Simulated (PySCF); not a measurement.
## C7H8: single-point calculation

- system: C7H8 (Quadricyclane)
- method: B2PLYP/6-31G*, RKS (PySCF 2.14.0)

The geometry comes from this level: PBE0-D4/def2-TZVP.

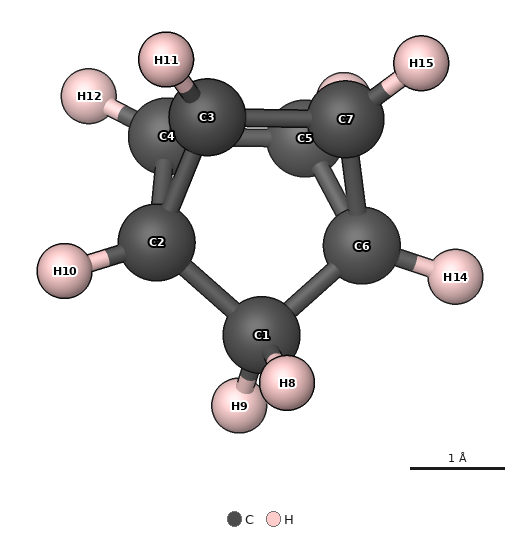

**Figure 1.** The structure as given in the input (ball-and-stick view, seen at a tilt; atoms are numbered from 1 in the order of the input).

## Input file (run.py)
```python
# Quadricyclane
from pyscf import gto, dft, mp

mol = gto.M(
    atom='start.xyz',
    spin=0,
    verbose=4,
    basis='6-31g*',
    max_memory=1860,
)

mf = dft.RKS(mol, xc='0.53*HF + 0.47*B88, 0.73*LYP')
mf.grids.level = 5
mf.conv_tol = 1e-10
mf.kernel()
if not mf.converged:
    mf = mf.newton().run(mf.mo_coeff, mf.mo_occ)

pt = mp.MP2(mf, frozen=7).run()
energy = mf.e_tot + 0.27 * pt.e_corr
print('PT2 part  %.8f' % (0.27 * pt.e_corr))
print('Final energy', energy)
```

## File start.xyz
```
15

C     -0.644260    -0.413460     1.245220
C      0.666190    -0.832090     0.633340
C      0.581190    -0.808760    -0.870740
C      1.279220     0.307050    -0.139050
C      0.096850     1.243890    -0.439770
C     -1.090450     0.559810     0.186650
C     -0.601210     0.128070    -1.171390
H     -1.337360    -1.252780     1.355620
H     -0.512640     0.065510     2.220060
H      1.319210    -1.552700     1.109270
H      0.991480    -1.569100    -1.519500
H      2.327750     0.566920    -0.118850
H      0.143570     2.297530    -0.674350
H     -2.026820     1.098580     0.258410
H     -1.192740     0.161490    -2.074900
```

Launch command:
```bash
OMP_NUM_THREADS=1 python run.py
```

## What the program printed
```
PySCF version 2.14.0

[INPUT] num. atoms = 15
[INPUT] num. electrons = 50
[INPUT] charge = 0
[INPUT] spin (= nelec alpha-beta = 2S) = 0
[INPUT] symmetry False subgroup None
[INPUT] Mole.unit = angstrom
[INPUT] Symbol           X                Y                Z      unit          X                Y                Z       unit  Magmom
[INPUT]  1 C     -0.644260000000  -0.413460000000   1.245220000000 AA   -1.217474953012  -0.781326163463   2.353124764831 Bohr   0.0
[INPUT]  2 C      0.666190000000  -0.832090000000   0.633340000000 AA    1.258916646924  -1.572422210989   1.196839143732 Bohr   0.0
[INPUT]  3 C      0.581190000000  -0.808760000000  -0.870740000000 AA    1.098289926336  -1.528334900503  -1.645460125704 Bohr   0.0
[INPUT]  4 C      1.279220000000   0.307050000000  -0.139050000000 AA    2.417375453066   0.580240406548  -0.262766417621 Bohr   0.0
[INPUT]  5 C      0.096850000000   1.243890000000  -0.439770000000 AA    0.183019975164   2.350611429085  -0.831044857800 Bohr   0.0
[INPUT]  6 C     -1.090450000000   0.559810000000   0.186650000000 AA   -2.060651852532   1.057887581793   0.352717381150 Bohr   0.0
[INPUT]  7 C     -0.601210000000   0.128070000000  -1.171390000000 AA   -1.136122243350   0.242017224773  -2.213606285054 Bohr   0.0
[INPUT]  8 H     -1.337360000000  -1.252780000000   1.355620000000 AA   -2.527244129948  -2.367411094333   2.561750528983 Bohr   0.0
[INPUT]  9 H     -0.512640000000   0.065510000000   2.220060000000 AA   -0.968749200497   0.123795958420   4.195305380102 Bohr   0.0
[INPUT] 10 H      1.319210000000  -1.552700000000   1.109270000000 AA    2.492945600787  -2.934177753612   2.096216498196 Bohr   0.0
[INPUT] 11 H      0.991480000000  -1.569100000000  -1.519500000000 AA    1.873625657984  -2.965169262055  -2.871438846277 Bohr   0.0
[INPUT] 12 H      2.327750000000   0.566920000000  -0.118850000000 AA    4.398809986456   1.071323534538  -0.224593949905 Bohr   0.0
[INPUT] 13 H      0.143570000000   2.297530000000  -0.674350000000 AA    0.271307979704   4.341702462972  -1.274336812100 Bohr   0.0
[INPUT] 14 H     -2.026820000000   1.098580000000   0.258410000000 AA   -3.830134703791   2.076015325925   0.488324127849 Bohr   0.0
[INPUT] 15 H     -1.192740000000   0.161490000000  -2.074900000000 AA   -2.253951937814   0.305171871856  -3.920992735860 Bohr   0.0

nuclear repulsion = 298.139835285113
number of shells = 58
number of NR pGTOs = 221
number of NR cGTOs = 114
basis = 6-31g*
ecp = {}

******** <class 'pyscf.dft.rks.RKS'> ********
method = RKS
initial guess = minao
damping factor = 0
level_shift factor = 0
DIIS = <class 'pyscf.scf.diis.CDIIS'>
diis_start_cycle = 1
diis_space = 8
diis_damp = 0
SCF conv_tol = 1e-10
SCF conv_tol_grad = None
SCF max_cycles = 50
direct_scf = True
direct_scf_tol = 1e-13
XC library pyscf.dft.libxc version 7.0.0
    S. Lehtola, C. Steigemann, M. J.T. Oliveira, and M. A.L. Marques.,  SoftwareX 7, 1–5 (2018)
XC functionals = 0.53*HF + 0.47*B88, 0.73*LYP
    A. D. Becke.,  Phys. Rev. A 38, 3098 (1988)
    C. Lee, W. Yang, and R. G. Parr.,  Phys. Rev. B 37, 785 (1988)
    B. Miehlich, A. Savin, H. Stoll, and H. Preuss.,  Chem. Phys. Lett. 157, 200 (1989)
radial grids:
    Treutler-Ahlrichs [JCP 102, 346 (1995); DOI:10.1063/1.469408] (M4) radial grids

becke partition: Becke, JCP 88, 2547 (1988); DOI:10.1063/1.454033
pruning grids: <function nwchem_prune>
grids dens level: 5
symmetrized grids: False
atomic radii adjust function: <function treutler_atomic_radii_adjust>
small_rho_cutoff = 0
Set gradient conv threshold to 1e-05
Initial guess from minao.
tot grids = 489168
init E= -272.81376133429
  HOMO = -0.240645356461159  LUMO = 0.0653235326336312  gap/eV = 8.32584
cycle= 1 E= -270.790287269292  delta_E= 2.02  |g|= 0.301  |ddm|= 3.71
  HOMO = -0.229181587500026  LUMO = 0.166014457350709  gap/eV = 10.75383
cycle= 2 E= -270.814437638402  delta_E= -0.0242  |g|= 0.177  |ddm|= 0.595
  HOMO = -0.271874677584267  LUMO = 0.152689189307251  gap/eV = 11.55297
cycle= 3 E= -270.821498702496  delta_E= -0.00706  |g|= 0.0659  |ddm|= 0.371
  HOMO = -0.26345496581808  LUMO = 0.157266900260523  gap/eV = 11.44843
cycle= 4 E= -270.82256093044  delta_E= -0.00106  |g|= 0.00521  |ddm|= 0.0786
  HOMO = -0.26289093533145  LUMO = 0.157446615323255  gap/eV = 11.43797
cycle= 5 E= -270.822567419669  delta_E= -6.49e-06  |g|= 0.00205  |ddm|= 0.00751
  HOMO = -0.262786134804273  LUMO = 0.157487991880302  gap/eV = 11.43624
cycle= 6 E= -270.8225684173  delta_E= -9.98e-07  |g|= 0.000298  |ddm|= 0.00216
  HOMO = -0.262829029617401  LUMO = 0.15746678613682  gap/eV = 11.43683
cycle= 7 E= -270.822568445087  delta_E= -2.78e-08  |g|= 3.69e-05  |ddm|= 0.000578
  HOMO = -0.262823840495873  LUMO = 0.15746947309704  gap/eV = 11.43676
cycle= 8 E= -270.822568445619  delta_E= -5.32e-10  |g|= 1.51e-05  |ddm|= 0.000108
  HOMO = -0.262825473042029  LUMO = 0.157469408502919  gap/eV = 11.43681
cycle= 9 E= -270.822568445682  delta_E= -6.38e-11  |g|= 6.04e-06  |ddm|= 2.92e-05
  HOMO = -0.262824623563785  LUMO = 0.157469499103415  gap/eV = 11.43679
Extra cycle  E= -270.822568445686  delta_E= -3.41e-12  |g|= 5.96e-06  |ddm|= 1.22e-05
converged SCF energy = -270.822568445686

******** <class 'pyscf.mp.mp2.RMP2'> ********
nocc = 18, nmo = 107
frozen orbitals 7
E(RMP2) = -271.9156496126  E_corr = -1.09308116691447
E(SCS-RMP2) = -271.887014240099  E_corr = -1.06444579441339
E_corr(same-spin) = -0.28529031448151
E_corr(oppo-spin) = -0.807790852432961
PT2 part  -0.29513192
Final energy -271.1177003607526
```

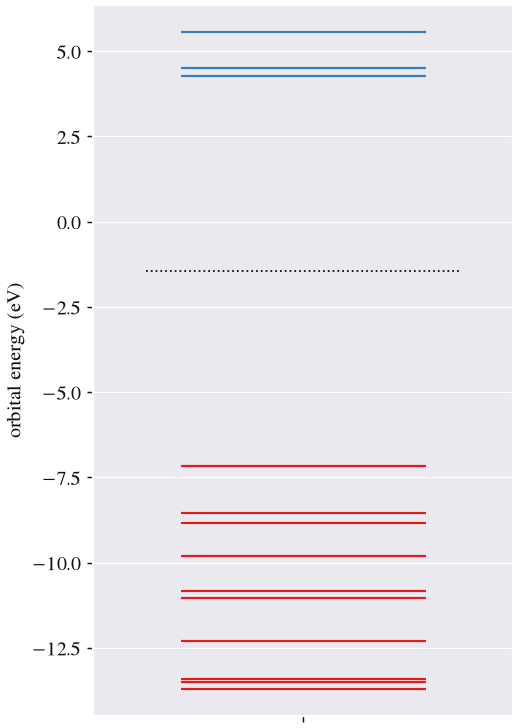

**Figure 2.** Orbital energies near the frontier; the dotted line parts filled from empty levels, and levels within 0.02 eV of each other stand side by side. Highest filled −7.15 eV, lowest empty 4.29 eV, 11.44 eV apart.

## Results in brief

| quantity | value |
| --- | --- |
| outcome | converged |
| total energy | −271.117700 hartree |
| SCF energy | −270.822568 hartree |
| basis functions | 114 |
| HOMO | −7.15 eV |
| LUMO | 4.28 eV |
| dipole moment | 0.06 D |
| hardware | 1 thread of Intel Xeon @ 2.70GHz, 189 GiB of memory available, shared host |
| wall time | 44 s |
| peak memory | 0.63 GiB |
